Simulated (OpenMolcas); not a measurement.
Tm³⁺: multiconfigurational calculation

Tm³⁺, among 4 point charges of −1.5 e at 2.44 Å, tetrahedron (Td), whose field is part of the energies. Computed at this level: state-averaged CASSCF, active space 12 electrons in the shell 4f, basis ANO-RCC-VDZP, DKH2 scalar Hamiltonian, spin-orbit coupling by RASSI with atomic mean-field integrals (OpenMolcas).

Input file:
```
&GATEWAY
Coord
1

Tm 0.0 0.0 0.0
Basis=ANO-RCC-VDZP
Group=NoSym
NoMove
AngMom=0.0 0.0 0.0
AMFI
XField
4 Angstrom 0
1.408735 1.408735 1.408735 -1.500000
1.408735 -1.408735 -1.408735 -1.500000
-1.408735 1.408735 -1.408735 -1.500000
-1.408735 -1.408735 1.408735 -1.500000
&SEWARD
&RASSCF
FileOrb=start.orb
Symmetry=1
Spin=3
nActEl=12 0 0
Inactive=27
Ras2=7
CIRoot=21 21 1
SDav=21
CIMx=300
Iter=120 100
PrWF=0.3
OrbListing=Nothing
MaxOrb=0
>>> COPY $Project.JobIph JOB001
&RASSCF
FileOrb=start.orb
Symmetry=1
Spin=1
nActEl=12 0 0
Inactive=27
Ras2=7
CIRoot=28 28 1
SDav=28
CIMx=300
Iter=120 100
PrWF=0.3
OrbListing=Nothing
MaxOrb=0
CIOnly
>>> COPY $Project.JobIph JOB002
&RASSI
NrOfJobIphs=2 21 27
1 2 3 4 5 6 7 8 9 10 11 12 13 14 15 16 17 18 19 20 21
1 2 3 4 5 6 7 8 9 10 11 12 13 14 15 16 17 18 19 20 21 22 23 24 25 26 27
IphNames
JOB001
JOB002
EJob
SpinOrbit
DIPRint=1.0
SOCoupling=1000.0
Subsets=2
Property=9
'ANGMOM' 1 'ANGMOM' 2 'ANGMOM' 3 'MLTPL  1' 1 'MLTPL  1' 2 'MLTPL  1' 3
'AMFI' 1 'AMFI' 2 'AMFI' 3
SOProperty=3
'ANGMOM' 1 'ANGMOM' 2 'ANGMOM' 3
```

The file start.orb holds starting orbitals from an earlier step. A driver script formed the levels outside the program, from RASSI's spin-orbit matrix and the active-space energies, averaged over the components of each term or state.

Hardware: 1 thread of AMD EPYC (Zen 3), 10 GiB of memory available, shared host.

Launched with:
```bash
OMP_NUM_THREADS=1 MOLCAS_MEM=2252 MOLCAS_PROJECT=a pymolcas a.inp > a.log  # once for each step of the input, in one work folder
```

Log (extracts):
```
--- SEWARD ---
Basis set label: TM.ANO-RCC...7S6P4D2F1G.

      Electronic valence basis set:
      ------------------
      Associated Effective Charge  69.000000 au
      Associated Actual Charge     69.000000 au
      Nuclear Model: Point charge

      Shell  nPrim  nBasis  Cartesian Spherical Contaminant
         s      25       7        X
         p      22       6        X
         d      15       4                 X
         f      11       2                 X
         g       4       1                 X
                  Relativistic Douglas-Kroll-Hess integrals:
                    - DKH order of Hamiltonian: 2
                    - DKH order of Properties : 0
                  Atomic mean-field integrals
--- RASSCF ---
Wave function specifications:
      -----------------------------

      Number of closed shell electrons          54
      Number of electrons in active shells      12
      Max number of holes in RAS1 space          0
      Max nr of electrons in RAS3 space          0
      Number of inactive orbitals               27
      Number of active orbitals                  7
      Number of secondary orbitals              34
      Spin quantum number                      1.0
      State symmetry                             1
Orbital specifications:
      -----------------------

      Symmetry species                           1
                                                 a
      Frozen orbitals                            0
      Inactive orbitals                         27
      Active orbitals                            7
      RAS1 orbitals                              0
      RAS2 orbitals                              7
      RAS3 orbitals                              0
      Secondary orbitals                        34
      Deleted orbitals                           0
      Number of basis functions                 68
      Number of CSFs                            21
      Number of root(s) required                21
      Iter CI   SX   CI       RASSCF       Energy    max ROT     max BLB   max BLB  Level Ln srch  Step   QN
          iter iter root      energy       change     param      element    value   shift minimum  type update
 Nr of preliminary CI iterations:   1
      Total energies have been shifted. Add               -13000.00 au
        1   1    7    0  -557.07406067    0.00E+00  -6.48E-02   29  54 1  4.31E-01*  0.02   0.00    SX    NO
        2   1    8    0  -557.10170680   -2.76E-02*  7.30E-02   31  56 1 -4.37E-01*  0.00   0.00    SX    NO
        3   1    7    0  -557.06725143    3.45E-02*  7.54E-02   33  58 1  5.05E-01*  0.02   0.00    SX    NO
        4   1    9    0  -557.07079034   -3.54E-03*  7.84E-02   31  56 1 -4.77E-01*  0.02   0.00    SX    NO
        5   1    7    0  -557.04101549    2.98E-02*  4.22E-02   33  58 1  5.44E-01*  0.04   0.49    SX   YES
        6   1    7    0  -557.24203727   -2.01E-01* -2.05E-03   31  56 1 -2.24E-02*  0.00   0.96    QN   YES
        7   1    6    0  -557.24246976   -4.32E-04*  5.45E-04   29  54 1  6.63E-03*  0.00   0.81    QN   YES
        8   1    6    0  -557.24249827   -2.85E-05* -5.15E-05   29  54 1  1.97E-04*  0.00   1.02    QN   YES
        9   1    4    0  -557.24249836   -8.81E-08*  1.31E-05   29  36 1  2.27E-05   0.00   1.13    QN   YES
       10   1    4    0  -557.24249836   -2.18E-09  -2.35E-06   25  44 1  3.92E-06   0.00   1.10    QN   YES
      Convergence after 10 iterations
       11   1    4    0  -557.24249836   -8.91E-11  -2.35E-06   31  43 1  1.02E-06   0.00   1.10    QN   YES
      Natural orbitals and occupation numbers for root  1
      sym 1:   1.996988   1.460600   1.460600   2.000000   1.996988   1.542412   1.542412
      Natural orbitals and occupation numbers for root  2
      sym 1:   2.000000   1.458500   1.544413   1.997088   1.997088   1.544413   1.458500
      Natural orbitals and occupation numbers for root  3
      sym 1:   1.998352   1.528039   1.473610   2.000000   1.473610   1.528039   1.998352
::    RASSCF root number  1 Total energy: -13557.27892805
::    RASSCF root number  2 Total energy: -13557.27892805
::    RASSCF root number  3 Total energy: -13557.27892805
::    RASSCF root number  4 Total energy: -13557.27888265
::    RASSCF root number  5 Total energy: -13557.27888265
::    RASSCF root number  6 Total energy: -13557.27888265
::    RASSCF root number  7 Total energy: -13557.27845493
::    RASSCF root number  8 Total energy: -13557.27845493
::    RASSCF root number  9 Total energy: -13557.27841278
::    RASSCF root number 10 Total energy: -13557.27841278
::    RASSCF root number 11 Total energy: -13557.27841278
::    RASSCF root number 12 Total energy: -13557.24257002
::    RASSCF root number 13 Total energy: -13557.24257002
::    RASSCF root number 14 Total energy: -13557.24257002
::    RASSCF root number 15 Total energy: -13557.24248272
::    RASSCF root number 16 Total energy: -13557.24248272
::    RASSCF root number 17 Total energy: -13557.24248272
::    RASSCF root number 18 Total energy: -13557.24230987
::    RASSCF root number 19 Total energy: -13557.10980572
::    RASSCF root number 20 Total energy: -13557.10980572
::    RASSCF root number 21 Total energy: -13557.10980572
--- RASSCF ---
Wave function specifications:
      -----------------------------

      Number of closed shell electrons          54
      Number of electrons in active shells      12
      Max number of holes in RAS1 space          0
      Max nr of electrons in RAS3 space          0
      Number of inactive orbitals               27
      Number of active orbitals                  7
      Number of secondary orbitals              34
      Spin quantum number                      0.0
      State symmetry                             1
Orbital specifications:
      -----------------------

      Symmetry species                           1
                                                 a
      Frozen orbitals                            0
      Inactive orbitals                         27
      Active orbitals                            7
      RAS1 orbitals                              0
      RAS2 orbitals                              7
      RAS3 orbitals                              0
      Secondary orbitals                        34
      Deleted orbitals                           0
      Number of basis functions                 68
      Number of CSFs                            28
      Number of root(s) required                28
      Iter CI   SX   CI       RASSCF       Energy    max ROT     max BLB   max BLB  Level Ln srch  Step   QN
          iter iter root      energy       change     param      element    value   shift minimum  type update
 Nr of preliminary CI iterations:   1
        1   1    0    0-13557.15750858    0.00E+00   0.00E+00   31  56 1 -7.83E-03*  0.00   0.00    SX    NO
      Natural orbitals and occupation numbers for root  1
      sym 1:   1.730116   0.897941   1.970570   1.730116   1.970570   1.970570   1.730116
      Natural orbitals and occupation numbers for root  2
      sym 1:   2.000000   1.381704   1.381704   1.866634   1.751661   1.866634   1.751661
      Natural orbitals and occupation numbers for root  3
      sym 1:   1.994035   1.272428   1.733537   1.994035   1.272428   2.000000   1.733537
::    RASSCF root number  1 Total energy: -13557.23815148
::    RASSCF root number  2 Total energy: -13557.23781745
::    RASSCF root number  3 Total energy: -13557.23781745
::    RASSCF root number  4 Total energy: -13557.23781745
::    RASSCF root number  5 Total energy: -13557.23757913
::    RASSCF root number  6 Total energy: -13557.23757913
::    RASSCF root number  7 Total energy: -13557.23714526
::    RASSCF root number  8 Total energy: -13557.23714526
::    RASSCF root number  9 Total energy: -13557.23714526
::    RASSCF root number 10 Total energy: -13557.15138801
::    RASSCF root number 11 Total energy: -13557.15138801
::    RASSCF root number 12 Total energy: -13557.15138801
::    RASSCF root number 13 Total energy: -13557.15088913
::    RASSCF root number 14 Total energy: -13557.15088913
::    RASSCF root number 15 Total energy: -13557.12447902
::    RASSCF root number 16 Total energy: -13557.12439544
::    RASSCF root number 17 Total energy: -13557.12439544
::    RASSCF root number 18 Total energy: -13557.12439544
::    RASSCF root number 19 Total energy: -13557.12430328
::    RASSCF root number 20 Total energy: -13557.12430328
::    RASSCF root number 21 Total energy: -13557.12430328
::    RASSCF root number 22 Total energy: -13557.12391175
::    RASSCF root number 23 Total energy: -13557.12382693
::    RASSCF root number 24 Total energy: -13557.12382693
::    RASSCF root number 25 Total energy: -13557.12382693
::    RASSCF root number 26 Total energy: -13557.12379704
::    RASSCF root number 27 Total energy: -13557.12379704
::    RASSCF root number 28 Total energy: -13556.90253838
--- RASSI ---
SPIN-FREE ENERGIES:
  (Shifted by EMIN (a.u.) =     -13557.2789280472)

 SF State       Relative EMIN(au)   Rel lowest level(eV)    D:o, cm**(-1)      L_eff

     1             0.0000000000        0.0000000000              0.0000         5.0
     2             0.0000000000        0.0000000000              0.0000         5.0
     3             0.0000000000        0.0000000000              0.0000         5.0
     4             0.0000454009        0.0012354220              9.9644         5.0
     5             0.0000454009        0.0012354220              9.9644         5.0
     6             0.0000454009        0.0012354220              9.9644         5.0
     7             0.0004731198        0.0128742449            103.8378         5.0
     8             0.0004731198        0.0128742449            103.8378         5.0
     9             0.0005152635        0.0140210351            113.0873         5.0
    10             0.0005152635        0.0140210351            113.0873         5.0
    11             0.0005152635        0.0140210351            113.0873         5.0
    12             0.0363580308        0.9893524189           7979.6654         3.0
    13             0.0363580308        0.9893524189           7979.6654         3.0
    14             0.0363580308        0.9893524189           7979.6654         3.0
    15             0.0364453312        0.9917279833           7998.8256         3.0
    16             0.0364453312        0.9917279833           7998.8256         3.0
    17             0.0364453312        0.9917279833           7998.8256         3.0
    18             0.0366181795        0.9964314247           8036.7614         3.0
    22             0.0407765708        1.1095870177           8949.4228         4.0
    23             0.0411105933        1.1186762324           9022.7323         4.0
    24             0.0411105933        1.1186762324           9022.7323         4.0
    25             0.0411105933        1.1186762324           9022.7323         4.0
    26             0.0413489194        1.1251614168           9075.0388         4.0
    27             0.0413489194        1.1251614168           9075.0388         4.0
    28             0.0417827829        1.1369674427           9170.2609         4.0
    29             0.0417827829        1.1369674427           9170.2609         4.0
    30             0.0417827829        1.1369674427           9170.2609         4.0
    31             0.1275400414        3.4705413271          27991.8036         2.0
    32             0.1275400414        3.4705413271          27991.8036         2.0
    33             0.1275400414        3.4705413271          27991.8036         2.0
    34             0.1280389216        3.4841165510          28101.2951         2.0
    35             0.1280389216        3.4841165510          28101.2951         2.0
    36             0.1544490229        4.2027720188          33897.6424         6.0
    37             0.1545326100        4.2050465380          33915.9876         6.0
    38             0.1545326100        4.2050465380          33915.9876         6.0
    39             0.1545326100        4.2050465380          33915.9876         6.0
    40             0.1546247664        4.2075542426          33936.2136         6.0
    41             0.1546247664        4.2075542426          33936.2136         6.0
    42             0.1546247664        4.2075542426          33936.2136         6.0
    43             0.1550162998        4.2182084081          34022.1453         6.0
Eigenvalues of complex Hamiltonian:
   -----------------------------------
  (Shifted by EMIN (a.u.) =     -13557.2789280472)

 SO State       Relative EMIN(au)   Rel lowest level(eV)    D:o, cm**(-1)     J-value

     1            -0.0320996053        0.0000000000              0.0000         5.8
     2            -0.0320996053        0.0000000000              0.0000         3.6
     3            -0.0320890980        0.0002859195              2.3061         5.6
     4            -0.0320890980        0.0002859195              2.3061         4.9
     5            -0.0320890980        0.0002859196              2.3061         3.8
     6            -0.0320638513        0.0009729162              7.8471         4.8
     7            -0.0317256989        0.0101745116             82.0630         4.3
     8            -0.0317256989        0.0101745117             82.0630         5.7
     9            -0.0317256989        0.0101745116             82.0630         4.3
    10            -0.0316704513        0.0116778746             94.1884         4.6
    11            -0.0316704513        0.0116778747             94.1884         4.9
    12            -0.0316704513        0.0116778748             94.1884         4.9
    13            -0.0316103970        0.0133120356            107.3688         4.8
    14            -0.0015348312        0.8317098731           6708.1925         3.2
    15            -0.0013370005        0.8370931204           6751.6113         3.2
    16            -0.0013370005        0.8370931204           6751.6113         2.6
    17            -0.0013370005        0.8370931204           6751.6113         3.7
    18            -0.0011954932        0.8409437321           6782.6686         3.5
    19            -0.0011954932        0.8409437320           6782.6686         2.9
    20            -0.0009121874        0.8486528735           6844.8470         3.4
    21            -0.0009121875        0.8486528734           6844.8470         3.2
    22            -0.0009121875        0.8486528734           6844.8470         3.0
    23             0.0062510370        1.0435741412           8416.9931         3.5
    24             0.0062510370        1.0435741414           8416.9931         3.9
    25             0.0062510370        1.0435741413           8416.9931         4.5
    26             0.0063094897        1.0451647198           8429.8220         3.8
    27             0.0063094897        1.0451647200           8429.8220         3.7
    28             0.0063094897        1.0451647197           8429.8220         4.5
    29             0.0065580744        1.0519290540           8484.3800         3.3
    30             0.0065580744        1.0519290541           8484.3800         4.6
    31             0.0065940982        1.0529093119           8492.2863         4.2
    32             0.0065940982        1.0529093119           8492.2863         3.5
    33             0.0065940982        1.0529093118           8492.2863         4.2
    34             0.0290462273        1.6638628679          13419.9591         3.7
    35             0.0290462273        1.6638628678          13419.9591         3.7
    36             0.0290462273        1.6638628678          13419.9591         1.9
    37             0.0290467410        1.6638768465          13420.0718         2.8
    38             0.0290467410        1.6638768463          13420.0718         3.5
    39             0.0290488781        1.6639350011          13420.5409         3.2
    40             0.0292478648        1.6693497053          13464.2134         3.0
    41             0.0292478648        1.6693497053          13464.2134         3.4
Weights of the five most important spin-orbit-free states for each spin-orbit state.

 SO State  Total energy (au)           Spin-free states, spin, and weights
 -------------------------------------------------------------------------------------------------------
    1        -0.032100       3 1.0  0.3255    2 1.0  0.2556    1 1.0  0.1871    6 1.0  0.1105    5 1.0  0.0965
    2        -0.032100       1 1.0  0.3251    2 1.0  0.2565    3 1.0  0.1866    4 1.0  0.1321    5 1.0  0.0534
    3        -0.032089       1 1.0  0.2864    5 1.0  0.2050    4 1.0  0.1822    3 1.0  0.1417    2 1.0  0.1197
    4        -0.032089       2 1.0  0.3292    6 1.0  0.2129    3 1.0  0.1343    5 1.0  0.1178    4 1.0  0.1140
    5        -0.032089       3 1.0  0.2719    1 1.0  0.1771    6 1.0  0.1743    4 1.0  0.1486    5 1.0  0.1218
    6        -0.032064       6 1.0  0.3312    5 1.0  0.3312    4 1.0  0.3312   43 0.0  0.0065   16 1.0  0.0000
    7        -0.031726       7 1.0  0.4308    9 1.0  0.1425   10 1.0  0.1146    5 1.0  0.0624    4 1.0  0.0621
    8        -0.031726       7 1.0  0.2662    8 1.0  0.2126   11 1.0  0.1432   10 1.0  0.1332    5 1.0  0.0664
    9        -0.031726       8 1.0  0.4576    9 1.0  0.1338   11 1.0  0.1139    4 1.0  0.0678    6 1.0  0.0609
   10        -0.031670      11 1.0  0.2769   10 1.0  0.2729    8 1.0  0.1636    7 1.0  0.1366    5 1.0  0.0571
   11        -0.031670      11 1.0  0.2733    9 1.0  0.2713    7 1.0  0.2055    8 1.0  0.0947    4 1.0  0.0585
   12        -0.031670       9 1.0  0.2785   10 1.0  0.2717    8 1.0  0.1920    7 1.0  0.1082    4 1.0  0.0473
```

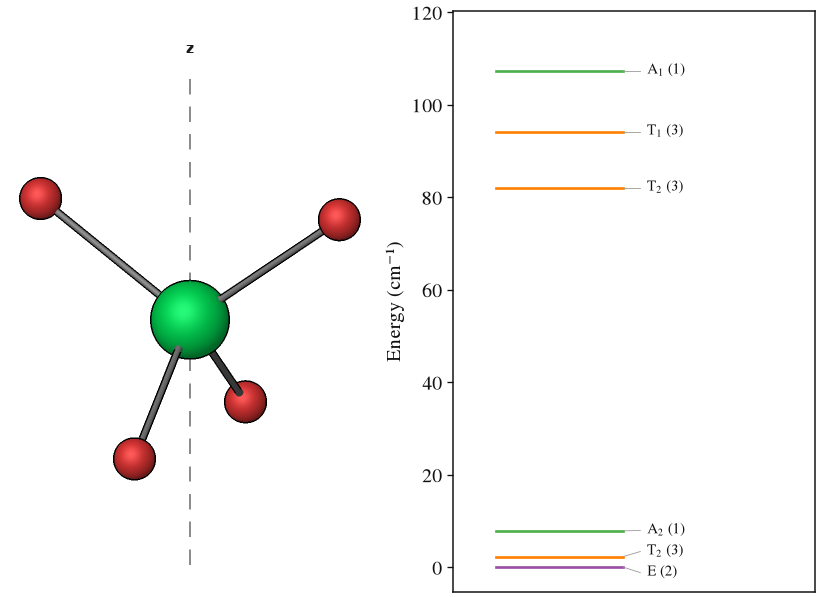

**Figure 1.** Tm³⁺ (4f¹²) among 4 point charges of −1.5 e at 2.44 Å, arranged as: tetrahedron (Td), with its levels. Labels give the representation in O, Td, D4 or D3 as the site allows (double group for half-integer spin) where it could be assigned and, in brackets, the degeneracy; spin-free states, where drawn, share the zero of the spin-orbit levels. The ground level is E, doubly degenerate, 99 % from states of spin multiplicity 3 (of the 28 states of multiplicity 1, 27 enter the spin-orbit step), effective J = 6.00, with |mJ| = 0 the largest share (44 %). Its principal g values are all close to zero. The next level lies at 2.3 cm⁻¹ (T₂). The lowest J multiplet spreads over 107 cm⁻¹.

Results in brief:

- outcome: converged
- energy of the lowest spin-free term: −13557.27893 hartree
- energy of the lowest spin-orbit level: −13557.31103 hartree
- largest spread among components of a term: 0.0 cm⁻¹
- wall time: 13 s

Notes:

Without dynamic correlation the splittings between terms come out too large, often by 20 to 50 %. Limits: point charges have no covalency.
